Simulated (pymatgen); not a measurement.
# X-ray and neutron powder patterns of Ba₃In₂Cl₂O₅

Ba₃In₂Cl₂O₅ (space group I4/mmm, No. 139), with a = 4.236 Å and c = 24.929 Å. The two patterns below are simulations from the same structure, for X-rays of 0.8266 Å and neutrons of 1.594 Å (without magnetic scattering). The axis Q = 4π sin θ/λ doesn’t depend on the wavelength, so lines of the same planes stand at the same place.

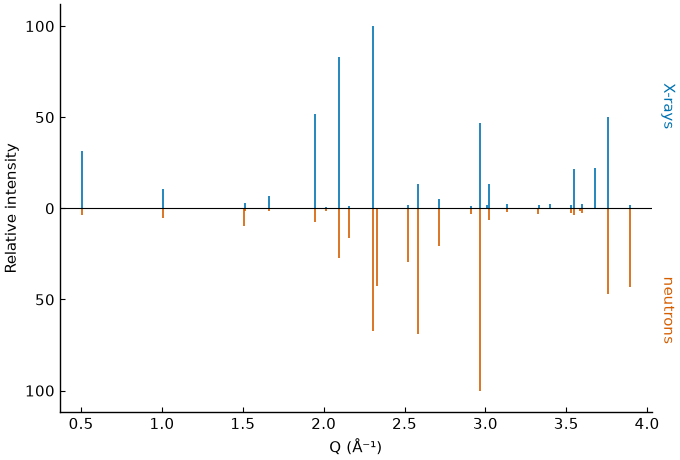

In the range that both cover, (107) (d = 2.726 Å) is the strongest line with X-rays and (200) (d = 2.118 Å) with neutrons. (116) goes from 13 % with X-rays to 69 % with neutrons. (110) goes from 83 % with X-rays to 27 % with neutrons. X-rays scatter from electrons, so Ba with 56 of them outweighs O with 8, and the atoms' scattering falls off towards high Q. Neutrons scatter from nuclei, without such a fall-off, and with scattering lengths that have nothing to do with the number of electrons: 5.1 fm for Ba, 4.1 fm for In, 9.6 fm for Cl and 5.8 fm for O. The X-ray pattern was computed with the atoms at rest, the neutron pattern with B factors of 1.1 to 2.1 Å². Both patterns are scaled to their strongest line in the range shown, and some weak lines are left out.

Wall times of the underlying runs (pymatgen, Ba3In2Cl2O5), all on 1 thread of AMD EPYC 7R43 (Zen 3), shared host:

| run | wall time |
| --- | --- |
| X-ray powder pattern | 2.4 s |
| neutron powder pattern | 2.2 s |
